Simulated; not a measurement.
# P2 (diphosphorus): r2SCAN/STO-3G

What is the vertical ionisation energy of P2 (diphosphorus) at r2SCAN/STO-3G? 

Program for the calculation: unnamed code.

36 further runs of the same task are left out: 13 that didn't finish, 23 set aside as unsound or not needed.

**Measured values to compare with.**

NIST CCCBDB quotes, for the gas: vertical ionisation energy 10.62 eV.

How close the calculation comes is told below.

## 1. Starting point

The species is P2 (2 atoms), meant as a singlet with charge 0. SMILES: `P#P`. Geometry: the measured bond length.

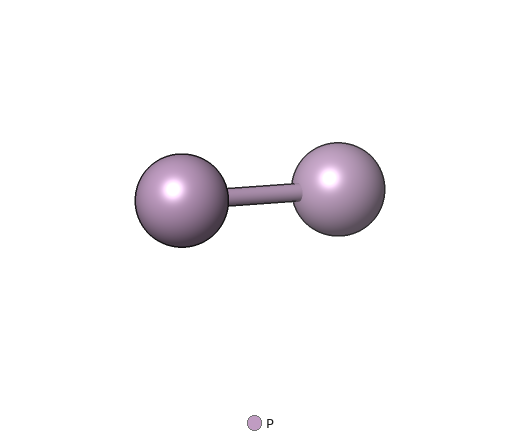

Viewed from a chosen angle; phosphorus pink.

## 2. The energy at r2SCAN/STO-3G

Input file job.yaml:

```yaml
crystal:
  periodic: [false, false, false]
  atoms:
    - symbol: P
      position_ang: [0.000000, 0.000000, 0.000000]
    - symbol: P
      position_ang: [0.000000, 0.000000, 1.893400]
basis:
  gaussian:
    orbitals: STO-3G
hamiltonian:
  xc: {name: r2SCAN}
accuracy: high
```

On the command line:

```console
$ dft run job.yaml --threads 1 --pin off --max-ram 2610MiB --events-out events.jsonl --progress --plain --runs-dir runs
```

The log of the run:

```text
Warning: RAYON_NUM_THREADS=1 ignored (pool sized by the plan → 1); use --threads N
Functional definition: r2SCAN
  name "r2SCAN"
  parameter k0 = 0.174
  parameter k1 = 0.065
  parameter a1 = 4.9479
  exchange = r2scan_x(k0 = k0, k1 = k1, a1 = a1)
  correlation = r2scan_c
299 factors; integrals over basis functions are off by at most 6.0e-9 eV
mean field evaluation 1: about -18364.9181 eV, gradient 3.5e0 eV
mean field evaluation 2: about -18364.9657 eV, gradient 5.9e-1 eV
mean field evaluation 4: about -18364.9432 eV, gradient 9.8e-2 eV
mean field evaluation 8: about -18364.9433 eV, gradient 2.1e-6 eV
mean field -18364.94325596 eV, -674.8992164509 hartree, gradient 2.1e-10 eV, S^2 0.000000; 0 other end points of the search recorded, 0 dependent functions left out
reference -18364.94325622 eV, -674.8992164605 hartree; 15, 15 occupied and 3, 3 virtual orbitals, 299 factors
Total energy: -18364.94325622 eV, -674.8992164605 hartree
```

It took 1.5 s on 1 thread of Arm Neoverse V2, shared host; peak memory 0.11 GiB.

## 3. The doublet cation

Input file molecule.yaml:

```yaml
crystal:
  periodic: [false, false, false]
  atoms:
    - {symbol: P, position_ang: [0.000000, 0.000000, 0.000000]}
    - {symbol: P, position_ang: [0.000000, 0.000000, 1.893400]}
basis:
  gaussian:
    orbitals: STO-3G
total_charge: 1
magnetization:
  spin_polarized: true
  initial_magnetization: 1
hamiltonian:
  xc: r2scan
accuracy: high
```

On the command line:

```console
$ dft run molecule.yaml --threads 1 --pin off --max-ram 2610MiB --events-out events.jsonl --progress --plain --runs-dir runs
```

The log of the run:

```text
Warning: RAYON_NUM_THREADS=1 ignored (pool sized by the plan → 1); use --threads N
[... 7 set-up lines as earlier in the session ...]
299 factors; integrals over basis functions are off by at most 6.0e-9 eV
mean field evaluation 1: about -18357.3056 eV, gradient 2.3e0 eV
mean field evaluation 2: about -18357.3514 eV, gradient 4.2e-1 eV
mean field evaluation 4: about -18357.3384 eV, gradient 5.3e-2 eV
mean field evaluation 8: about -18357.3384 eV, gradient 7.8e-4 eV
mean field evaluation 16: about -18357.3384 eV, gradient 8.8e-8 eV
mean field evaluation 32: about -18357.3056 eV, gradient 2.3e0 eV
mean field evaluation 64: about -18357.2261 eV, gradient 2.7e0 eV
mean field -18357.39746273 eV, -674.6219136644 hartree, gradient 2.8e-8 eV, S^2 0.757323; 9 other end points of the search recorded, 0 dependent functions left out
reference -18357.39746322 eV, -674.6219136826 hartree; 15, 14 occupied and 3, 4 virtual orbitals, 299 factors
Total energy: -18357.39746322 eV, -674.6219136826 hartree
```

It took 11 s on 1 thread of Arm Neoverse V2, shared host; peak memory 0.18 GiB.

## 4. Outcome

At r2SCAN/STO-3G:

| quantity | value |
| --- | --- |
| singlet P2: total energy | -674.89922 Eh |
| doublet cation: total energy | -674.62191 Eh |
| doublet cation: ⟨S²⟩ | 0.757 |
| vertical ionisation energy (to the doublet cation) | 7.546 eV |

In words: The vertical ionisation energy comes to 7.55 eV (174 kcal/mol). The measured vertical value is 10.62 eV (NIST CCCBDB): this level is 3.07 eV (29 %) too low. In a minimal basis such a difference can be off by several eV, whatever the method.
